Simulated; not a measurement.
Geometry relaxation, with input and output: GdBi2IO4 (part 1 of 3)

GdBi2IO4 (P4/mmm, 8 atoms in the cell), computed with DFT r2SCAN, scalar-relativistic, plane waves, PAW, spin-polarised.

The structure derives from an entry of the Crystallography Open Database. Figures and captions count atoms from 1; the log counts them from 0 in places.

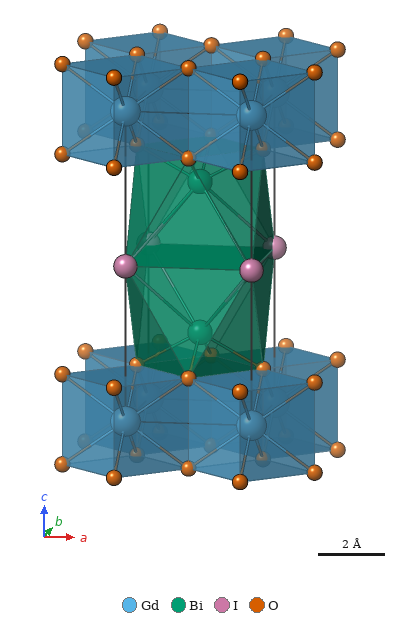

Fig. 1: The structure as given in the input (polyhedral view of the cell of the calculation, seen slightly off an axis; polyhedra are completed across the faces of the cell). An atom can appear more than once, as a periodic image.

Input:
```yaml
crystal:
  lattice:
    - [3.9372278477, 0.0, 0.0]
    - [0.0, 3.9372278477, 0.0]
    - [0.0, 0.0, 9.688893758]
  atoms:
    - { symbol: Gd, position: [0.0, 0.0, 0.0], spin: 7.58 }
    - { symbol: Bi, position: [0.5, 0.5, 0.7433663125] }
    - { symbol: Bi, position: [0.5, 0.5, 0.2566336875] }
    - { symbol: I, position: [0.0, 0.0, 0.5] }
    - { symbol: O, position: [0.5, 0.0, 0.854693435] }
    - { symbol: O, position: [0.0, 0.5, 0.854693435] }
    - { symbol: O, position: [0.5, 0.0, 0.145306565] }
    - { symbol: O, position: [0.0, 0.5, 0.145306565] }
basis:
  ecutwfc: 500
kpoints:
  mp_grid: { grid: [6, 6, 4] }
hamiltonian:
  xc: r2scan
scf:
  occupations: { method: gaussian, width: 0.02 }
  lower_state_search: "off"
output:
  forces: true
  stress: true
  eigenvalues: true
  populations: true
  hubbard: { sites: [{ species: Gd, l: f }] }
magnetization:
  spin_polarized: true
relax:
  adjacent_minimum: "off"
  f_tol: 0.005
  max_steps: 80
  cell: { stress_tol: 0.05 }
```

Run as:
```bash
dft run input.yaml --threads 8 --pin off --max-ram 14336MiB --backend cpu --events-out ev --progress --plain --runs-dir out
```

What the program printed:
```
Gd: projections on atomic orbitals take those of the free atom [Kr 4d10] 4f7 5s2 5p6 5d1 6s2, of charge +0.00 (hamiltonian.pseudopotentials.projection_atoms); the dataset's partial waves leave at most 2.5e-4 of an orbital's norm unspanned inside its sphere
Engine: dft, aarch64-unknown-linux-gnu
Pseudopotentials: kind: paw
Pseudopotential: Gd, paw, valence charge 18, recommended cutoff 500 eV (meta_gga), Gd.paw
Pseudopotential: Bi, paw, valence charge 15, recommended cutoff 500 eV (meta_gga), Bi.paw
Pseudopotential: I, paw, valence charge 17, recommended cutoff 500 eV (meta_gga), I.paw
Pseudopotential: O, paw, valence charge 6, recommended cutoff 500 eV (meta_gga), O.paw
Functional definition: r2SCAN
  parameter k0 = 0.174
  parameter k1 = 0.065
  parameter a1 = 4.9479
  exchange = r2scan_x(k0 = k0, k1 = k1, a1 = a1)
  correlation = r2scan_c
Crystal: 8 atoms, lattice volume = 150.195 Å³
Basis set: ecut = 500 eV, 3787 PW (Γ), exchange–correlation on 120×120×288 points (64 copies of the dense FFT grid, shifted against one another)
Bands: 58, of which v1, the nominal top of the filled ones, is band 45 counted from 1 (44 counted from 0)
Symmetry: 16 space group operations
Space group: P4/mmm (ITA 123), of the structure as read, at distance tolerance 5.3e-5 Å
Magnetic group: BNS 123.339 (UNI 999), of the structure as read, at distance tolerance 5.3e-5 Å
k-points: 30 of 144
Non-local potential: Gd, projectors of the file, l = 0: 3, l = 1: 2, l = 2: 2, l = 3: 3
Non-local potential: Bi, projectors of the file, l = 0: 2, l = 1: 2, l = 2: 2, l = 3: 2
Non-local potential: I, projectors of the file, l = 0: 2, l = 1: 2, l = 2: 2, l = 3: 2
Non-local potential: O, projectors of the file, l = 0: 2, l = 1: 2, l = 2: 1
PAW form: soft (Blöchl's): semilocal exchange-correlation on the pseudo side does not see the compensation charge
PAW frozen core: Gd, regenerated for the run's functional (the file was generated under x = pbe(κ = 0.804, μ = 0.2195149727645171), c = pbe(β = 0.06672455060314922))
PAW frozen core: Bi, regenerated for the run's functional (the file was generated under x = pbe(κ = 0.804, μ = 0.2195149727645171), c = pbe(β = 0.06672455060314922))
PAW frozen core: I, regenerated for the run's functional (the file was generated under x = pbe(κ = 0.804, μ = 0.2195149727645171), c = pbe(β = 0.06672455060314922))
PAW frozen core: O, regenerated for the run's functional (the file was generated under x = pbe(κ = 0.804, μ = 0.2195149727645171), c = pbe(β = 0.06672455060314922))
PAW one-centre angular grid: Gd, 2702 points (default); XC on 224 Gauss nodes
PAW one-centre angular grid: Bi, 590 points (default); XC on 160 Gauss nodes
PAW one-centre angular grid: I, 590 points (default); XC on 160 Gauss nodes
PAW one-centre angular grid: O, 302 points (default); XC on 160 Gauss nodes
Initial density: superposition of atomic densities (chi_scale 0.1, normalization cell, long waves kept (reshape's long-wave potential 0.08 eV rms))
Starting moments: Σ|m| = 7.58 μB on 1 of 8 sites
Initial wavefunctions: pseudopotential atomic-orbital guess
Functional: x = r2scan, c = r2scan; τ floored in thin density (d = 2e-4 eV/Å³)
SCF iter   1: F=-43129.492703 eV  HF=-43991.115111 eV  |F-HF|=8.62e2  |Δ(HF+E_count)|=         —  Δρ=4.00e-1 (↑1.28e-1 ↓4.00e-1)  dr2=8.16e2  dr2_τ=1.19e0  dr2_m=3.02e1  M=0.484 μB ∫|m|=0.629 μB  β_m=0.30  ethr=3.10e-3  ⟨swp⟩=6.5  Hψ=12675  notcnv=0  defer=1
preconditioner: auto → Kerker (q_TF=auto, 2.500 Å⁻¹)  [metal: Δε(μ)=0.011 eV  Ē_g=16.253 eV  σ=0.020 eV  W_gap=0.29  n_scr=38 (ndim 8)  ℏωp=26.6 eV  f_vac=0.001  D(μ)=6.43/eV (n_scr^D=56)]
spin=Collinear: Kerker preconditioning applied to the charge; magnetization (m = ρ↑ − ρ↓) channel mixes plain (no charge-response kernel on spin).
SCF iter   2: F=-43229.312948 eV  HF=-44077.119817 eV  |F-HF|=8.48e2  |Δ(HF+E_count)|=    8.60e1  Δρ=4.19e-1 (↑4.19e-1 ↓2.32e-1)  dr2=7.46e2  dr2_τ=1.34e0  dr2_m=1.42e1  M=0.253 μB ∫|m|=0.511 μB  β_m=0.30  ethr=3.10e-3  ⟨swp⟩=6.2  Hψ=11671  notcnv=0  defer=446  κ⁻¹=1.0e0(r=1)
preconditioner: auto → Resta (q_TF=auto, 2.500 Å⁻¹)  ε∞=3.4  [insulator: Δε(μ)=0.026 eV  Ē_g=13.713 eV  σ=0.020 eV  W_gap=0.50  n_scr=38 (ndim 8)  ℏωp=21.2 eV  f_vac=0.000  D(μ)=2.65/eV (n_scr^D=16)  ε∞_Penn≈3.4]
spin=Collinear: Resta preconditioning applied to the charge; magnetization (m = ρ↑ − ρ↓) channel mixes plain (no charge-response kernel on spin).
SCF iter   3: F=-43965.666842 eV  HF=-43972.720803 eV  |F-HF|=7.05e0  |Δ(HF+E_count)|=    1.04e2  Δρ=2.07e-1 (↑1.36e-1 ↓2.07e-1)  dr2=7.70e0  dr2_τ=1.23e0  dr2_m=3.98e1  M=6.944 μB ∫|m|=7.066 μB  β_m=1.00  ethr=3.10e-3  ⟨swp⟩=4.3  Hψ=9782  notcnv=0  defer=319  κ⁻¹=6.7e-3(r=2)
SCF iter   4: F=-43973.743974 eV  HF=-43959.889096 eV  |F-HF|=1.39e1  |Δ(HF+E_count)|=    1.28e1  Δρ=4.35e-2 (↑1.79e-2 ↓4.35e-2)  dr2=2.62e0  dr2_τ=1.60e-1  dr2_m=7.98e-1  M=7.000 μB ∫|m|=7.114 μB  β_m=1.00  ethr=3.10e-3  ⟨swp⟩=4.0  Hψ=10467  notcnv=0  defer=280  κ⁻¹=1.9e-4(r=3)
SCF iter   5: F=-43975.776569 eV  HF=-43965.865988 eV  |F-HF|=9.91e0  |Δ(HF+E_count)|=    5.98e0  Δρ=1.11e-2 (↑7.89e-3 ↓1.11e-2)  dr2=5.04e-1  dr2_τ=9.10e-3  dr2_m=1.54e-2  M=7.000 μB ∫|m|=7.063 μB  β_m=1.20  ethr=2.95e-3  ⟨swp⟩=3.1  Hψ=6986  notcnv=0  defer=273
Mixer restart at iter 5: flushing history
spin-set hold released at iteration 5 (site moments contracting): the magnetisation degrees of freedom join the quasi-Newton model from the next iteration; the mixer history was flushed
SCF iter   6: F=-43976.175814 eV  HF=-43970.298250 eV  |F-HF|=5.88e0  |Δ(HF+E_count)|=    4.43e0  Δρ=7.39e-3 (↑7.39e-3 ↓6.60e-3)  dr2=2.63e-1  dr2_τ=5.26e-3  dr2_m=3.36e-3  M=7.000 μB ∫|m|=7.046 μB  β_m=1.20  ethr=5.67e-4  ⟨swp⟩=2.2  Hψ=7224  notcnv=0  defer=274  κ⁻¹=1.0e0(r=1)
SCF iter   7: F=-43976.650469 eV  HF=-43975.603378 eV  |F-HF|=1.05e0  |Δ(HF+E_count)|=    5.31e0  Δρ=4.41e-3 (↑4.41e-3 ↓4.00e-3)  dr2=6.98e-2  dr2_τ=5.75e-3  dr2_m=2.07e-3  M=7.000 μB ∫|m|=7.049 μB  β_m=1.20  ethr=2.96e-4  ⟨swp⟩=3.5  Hψ=7089  notcnv=0  defer=274  κ⁻¹=1.8e-1(r=2)
SCF iter   8: F=-43976.734473 eV  HF=-43976.724856 eV  |F-HF|=9.62e-3  |Δ(HF+E_count)|=    1.12e0  Δρ=1.46e-3 (↑1.46e-3 ↓1.34e-3)  dr2=7.11e-3  dr2_τ=3.19e-4  dr2_m=9.11e-5  M=7.000 μB ∫|m|=7.056 μB  β_m=1.20  ethr=7.84e-5  ⟨swp⟩=4.3  Hψ=8720  notcnv=0  defer=247  κ⁻¹=3.4e-2(r=3)
SCF iter   9: F=-43976.733716 eV  HF=-43976.694348 eV  |F-HF|=3.94e-2  |Δ(HF+E_count)|=   3.05e-2  Δρ=9.82e-4 (↑8.76e-4 ↓9.82e-4)  dr2=3.51e-3  dr2_τ=1.10e-4  dr2_m=8.15e-5  M=7.000 μB ∫|m|=7.056 μB  β_m=1.20  ethr=7.99e-6  ⟨swp⟩=2.2  Hψ=6579  notcnv=0  defer=240  κ⁻¹=4.7e-3(r=4)
SCF iter  10: F=-43976.740957 eV  HF=-43976.732810 eV  |F-HF|=8.15e-3  |Δ(HF+E_count)|=   3.85e-2  Δρ=3.45e-4 (↑3.45e-4 ↓3.04e-4)  dr2=4.65e-4  dr2_τ=1.91e-5  dr2_m=8.32e-6  M=7.000 μB ∫|m|=7.056 μB  β_m=1.20  ethr=3.95e-6  ⟨swp⟩=2.6  Hψ=6689  notcnv=0  defer=240  κ⁻¹=1.3e-3(r=5)
SCF iter  11: F=-43976.741735 eV  HF=-43976.741098 eV  |F-HF|=6.38e-4  |Δ(HF+E_count)|=   8.29e-3  Δρ=2.07e-4 (↑2.07e-4 ↓1.50e-4)  dr2=1.53e-4  dr2_τ=3.47e-6  dr2_m=2.87e-6  M=7.000 μB ∫|m|=7.056 μB  β_m=1.20  ethr=5.22e-7  ⟨swp⟩=2.2  Hψ=6158  notcnv=0  defer=240  κ⁻¹=1.3e-4(r=6)
SCF iter  12: F=-43976.741767 eV  HF=-43976.741830 eV  |F-HF|=6.25e-5  |Δ(HF+E_count)|=   7.32e-4  Δρ=6.88e-5 (↑6.76e-5 ↓6.88e-5)  dr2=1.85e-5  dr2_τ=4.38e-7  dr2_m=3.67e-7  M=7.000 μB ∫|m|=7.057 μB  β_m=1.20  ethr=1.72e-7  ⟨swp⟩=2.0  Hψ=6116  notcnv=0  defer=240  κ⁻¹=4.1e-5(r=7)
SCF iter  13: F=-43976.741781 eV  HF=-43976.741761 eV  |F-HF|=2.03e-5  |Δ(HF+E_count)|=   6.86e-5  Δρ=4.28e-5 (↑4.28e-5 ↓3.86e-5)  dr2=4.37e-6  dr2_τ=1.33e-7  dr2_m=1.89e-8  M=7.000 μB ∫|m|=7.057 μB  β_m=1.20  ethr=2.08e-8  ⟨swp⟩=2.0  Hψ=5945  notcnv=0  defer=240  κ⁻¹=8.3e-6(r=8)
SCF iter  14: F=-43976.741785 eV  HF=-43976.741772 eV  |F-HF|=1.34e-5  |Δ(HF+E_count)|=   1.09e-5  Δρ=1.92e-5 (↑1.92e-5 ↓1.92e-5)  dr2=1.07e-6  dr2_τ=2.70e-8  dr2_m=1.53e-8  M=7.000 μB ∫|m|=7.057 μB  β_m=1.20  ethr=4.90e-9  ⟨swp⟩=2.0  Hψ=5875  notcnv=0  defer=240  κ⁻¹=2.7e-6(r=8)
SCF iter  15: F=-43976.741786 eV  HF=-43976.741788 eV  |F-HF|=1.34e-6  |Δ(HF+E_count)|=   1.58e-5  Δρ=7.66e-6 (↑7.66e-6 ↓7.08e-6)  dr2=2.61e-7  dr2_τ=8.92e-9  dr2_m=2.09e-9  M=7.000 μB ∫|m|=7.057 μB  β_m=1.20  ethr=1.20e-9  ⟨swp⟩=2.0  Hψ=5900  notcnv=0  defer=240  κ⁻¹=1.3e-6(r=8)
SCF iter  16: F=-43976.741786 eV  HF=-43976.741786 eV  |F-HF|=2.76e-7  |Δ(HF+E_count)|=   1.50e-6  Δρ=4.75e-6 (↑4.57e-6 ↓4.75e-6)  dr2=1.18e-7  dr2_τ=2.42e-9  dr2_m=7.24e-10  M=7.000 μB ∫|m|=7.057 μB  β_m=1.20  ethr=1.12e-10  ⟨swp⟩=14.2  Hψ=17741  notcnv=0  κ⁻¹=6.1e-6(r=8)
SCF iter  17: F=-43976.741787 eV  HF=-43976.741787 eV  |F-HF|=1.03e-7  |Δ(HF+E_count)|=   4.98e-7  Δρ=1.70e-6 (↑1.70e-6 ↓1.61e-6)  dr2=1.14e-8  dr2_τ=4.07e-10  dr2_m=3.05e-10  M=7.000 μB ∫|m|=7.057 μB  β_m=1.20  ethr=1.12e-10  ⟨swp⟩=5.0  Hψ=12640  notcnv=0  κ⁻¹=3.4e-6(r=8)
SCF iter  18: F=-43976.741787 eV  HF=-43976.741787 eV  |F-HF|=2.23e-8  |Δ(HF+E_count)|=   7.54e-8  Δρ=1.21e-6 (↑1.21e-6 ↓1.05e-6)  dr2=3.88e-9  dr2_τ=1.60e-10  dr2_m=1.27e-10  M=7.000 μB ∫|m|=7.057 μB  β_m=1.20  ethr=1.28e-11  ⟨swp⟩=3.7  Hψ=10081  notcnv=0  κ⁻¹=1.2e-5(r=8)
SCF iter  19: F=-43976.741787 eV  HF=-43976.741787 eV  |F-HF|=9.97e-9  |Δ(HF+E_count)|=   2.97e-8  Δρ=7.29e-7 (↑7.29e-7 ↓6.25e-7)  dr2=9.22e-10  dr2_τ=5.34e-11  dr2_m=7.92e-11  M=7.000 μB ∫|m|=7.057 μB  ethr=4.36e-12  ⟨swp⟩=3.2  Hψ=8299  notcnv=0
SCF 1 converged in 19 iterations: F = -43976.741787 eV  dr2 = 9.22e-10
  greatest PAW one-centre occupation: 0.999 electrons in one spin orbital (limit 2), on the I atom at site 3 (counted from 0), in its partial waves of l = 2
relax step   1: F+E_penalty+E_count = -43976.74178657 eV  Δ(F+E_penalty+E_count) = +0.000e0 eV  max|allowed force component| = 2.412e-2 eV/Å  Δτ_max = 0.0000 Å  P = -0.068 GPa  Ω = 150.195 Å³  (19 SCF iters, dr2 threshold 1.00e-7 eV, accepted)
Crystal: 8 atoms, lattice volume = 150.311 Å³
Initial density: handed on by an earlier stage of this run
Starting moments: Σ|m| = 7.58 μB on 1 of 8 sites; this step starts from the density that it was given
Initial wavefunctions: those handed on with the density
iter 1 solved again at ethr=1.14e-6 eV; its pass at ethr=3.10e-3 eV (dr2=1.01e-3 eV) is discarded
SCF iter   1: F=-43976.740732 eV  HF=-43976.735516 eV  |F-HF|=5.22e-3  |Δ(HF+E_count)|=         —  Δρ=5.62e-4 (↑5.48e-4 ↓5.62e-4)  dr2=9.92e-4  dr2_τ=4.48e-3  dr2_m=8.19e-6  M=7.000 μB ∫|m|=7.056 μB  β_m=1.20  ethr=1.14e-6  ⟨swp⟩=3.3  Hψ=15610  notcnv=0
preconditioner: auto → Resta (q_TF=auto, 2.500 Å⁻¹)  ε∞=3.5  [insulator: Δε(μ)=1.704 eV  Ē_g=16.880 eV  σ=0.020 eV  W_gap=1.00  n_scr=38 (ndim 8)  ℏωp=26.6 eV  f_vac=0.027  D(μ)=0.00/eV (n_scr^D=0)  ε∞_Penn≈3.5]
spin=Collinear: Resta preconditioning applied to the charge; magnetization (m = ρ↑ − ρ↓) channel mixes plain (no charge-response kernel on spin).
SCF iter   2: F=-43976.741280 eV  HF=-43976.741390 eV  |F-HF|=1.10e-4  |Δ(HF+E_count)|=   5.87e-3  Δρ=3.28e-4 (↑3.28e-4 ↓3.28e-4)  dr2=4.41e-4  dr2_τ=7.07e-6  dr2_m=4.85e-8  M=7.000 μB ∫|m|=7.056 μB  β_m=1.20  ethr=1.11e-6  ⟨swp⟩=2.1  Hψ=6845  notcnv=0  κ⁻¹=1.0e0(r=1)
SCF iter   3: F=-43976.741366 eV  HF=-43976.741389 eV  |F-HF|=2.31e-5  |Δ(HF+E_count)|=   1.81e-6  Δρ=2.44e-4 (↑2.44e-4 ↓2.44e-4)  dr2=2.29e-4  dr2_τ=4.15e-6  dr2_m=1.34e-9  M=7.000 μB ∫|m|=7.056 μB  β_m=1.20  ethr=4.96e-7  ⟨swp⟩=1.0  Hψ=3720  notcnv=0  κ⁻¹=8.8e-3(r=2)
SCF iter   4: F=-43976.741424 eV  HF=-43976.741421 eV  |F-HF|=3.13e-6  |Δ(HF+E_count)|=   3.19e-5  Δρ=7.62e-5 (↑7.62e-5 ↓7.60e-5)  dr2=2.74e-5  dr2_τ=4.04e-7  dr2_m=3.37e-9  M=7.000 μB ∫|m|=7.056 μB  β_m=1.20  ethr=2.57e-7  ⟨swp⟩=3.0  Hψ=6073  notcnv=0  κ⁻¹=6.4e-4(r=3)
SCF iter   5: F=-43976.741432 eV  HF=-43976.741431 eV  |F-HF|=9.40e-7  |Δ(HF+E_count)|=   1.09e-5  Δρ=2.87e-5 (↑2.83e-5 ↓2.87e-5)  dr2=4.48e-6  dr2_τ=5.68e-8  dr2_m=4.85e-9  M=7.000 μB ∫|m|=7.056 μB  β_m=1.20  ethr=3.08e-8  ⟨swp⟩=2.0  Hψ=4669  notcnv=0  κ⁻¹=1.5e-4(r=4)
SCF iter   6: F=-43976.741433 eV  HF=-43976.741433 eV  |F-HF|=2.85e-7  |Δ(HF+E_count)|=   1.28e-6  Δρ=1.60e-5 (↑1.60e-5 ↓1.60e-5)  dr2=1.27e-6  dr2_τ=1.82e-8  dr2_m=4.14e-9  M=7.000 μB ∫|m|=7.056 μB  β_m=1.20  ethr=5.03e-9  ⟨swp⟩=2.2  Hψ=4556  notcnv=0  κ⁻¹=6.6e-5(r=5)
SCF iter   7: F=-43976.741433 eV  HF=-43976.741433 eV  |F-HF|=5.42e-8  |Δ(HF+E_count)|=   4.67e-7  Δρ=5.07e-6 (↑5.07e-6 ↓4.95e-6)  dr2=1.04e-7  dr2_τ=1.68e-9  dr2_m=5.82e-10  M=7.000 μB ∫|m|=7.056 μB  β_m=1.20  ethr=1.43e-9  ⟨swp⟩=2.0  Hψ=4784  notcnv=0  κ⁻¹=1.0e-5(r=6)
SCF iter   8: F=-43976.741433 eV  HF=-43976.741433 eV  |F-HF|=1.35e-8  |Δ(HF+E_count)|=   5.34e-8  Δρ=2.69e-6 (↑2.63e-6 ↓2.69e-6)  dr2=3.50e-8  dr2_τ=4.42e-10  dr2_m=1.78e-10  M=7.000 μB ∫|m|=7.056 μB  ethr=4.08e-11  ⟨swp⟩=5.9  Hψ=13969  notcnv=0
SCF 2 converged in 8 iterations: F = -43976.741433 eV  dr2 = 3.50e-8
relax step   2: F+E_penalty+E_count = -43976.74143319 eV  Δ(F+E_penalty+E_count) = +3.534e-4 eV  max|allowed force component| = 3.838e-2 eV/Å  Δτ_max = 0.0106 Å  P = +0.128 GPa  Ω = 150.311 Å³  energy of the carried Pulay correction = -5.051e-5 eV  (8 SCF iters, dr2 threshold 3.64e-8 eV, rejected (line search))
Crystal: 8 atoms, lattice volume = 150.279 Å³
iter 1 solved again at ethr=3.49e-7 eV; its pass at ethr=3.10e-3 eV (dr2=3.11e-4 eV) is discarded
```

Timing: the r2SCAN cell relaxation behind this (8 atoms in its input) took 64 s on 8 threads of Arm Neoverse V1, with a peak memory of 1.5 GiB. The host was shared, and the program was a development build.
